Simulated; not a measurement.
# Neighbours in YAl₂, shell by shell

YAl₂ (space group Fd3̄m, No. 227), with a = 7.738 Å. The picture shows the structure after relaxing cell and atoms with LDA.

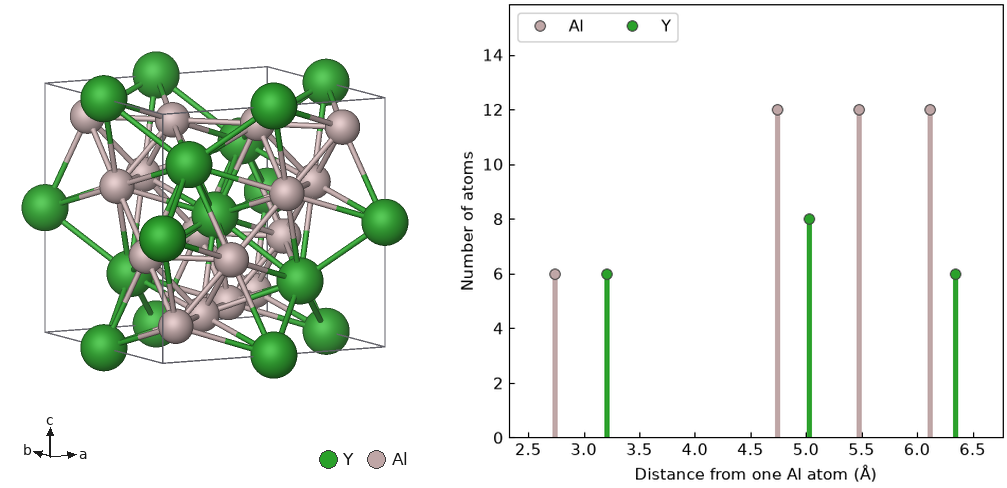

Counting outward from one Al, the atoms come in shells: 6 Al at 2.74 Å, 6 Y at 3.21 Å, 12 Al at 4.74 Å and 8 Y at 5.03 Å. A pair distribution function has its peaks at these distances, each broadened by the atoms' motion. The nearest atoms are Al themselves.

| distance (Å) | element | atoms |
| --- | --- | --- |
| 2.736 | Al | 6 |
| 3.208 | Y | 6 |
| 4.738 | Al | 12 |
| 5.026 | Y | 8 |
| 5.471 | Al | 12 |
| 6.117 | Al | 12 |
| 6.342 | Y | 6 |

The structure is taken as given: this run doesn't tell whether it is the form that the compound takes at room conditions.

Measured cost: 16 s on 1 thread of Intel Xeon Platinum 8488C (Sapphire Rapids), shared host (cell relaxation, LDA, YAl2, 6 atoms, k-mesh 9×9×9, cutoff 420 eV).
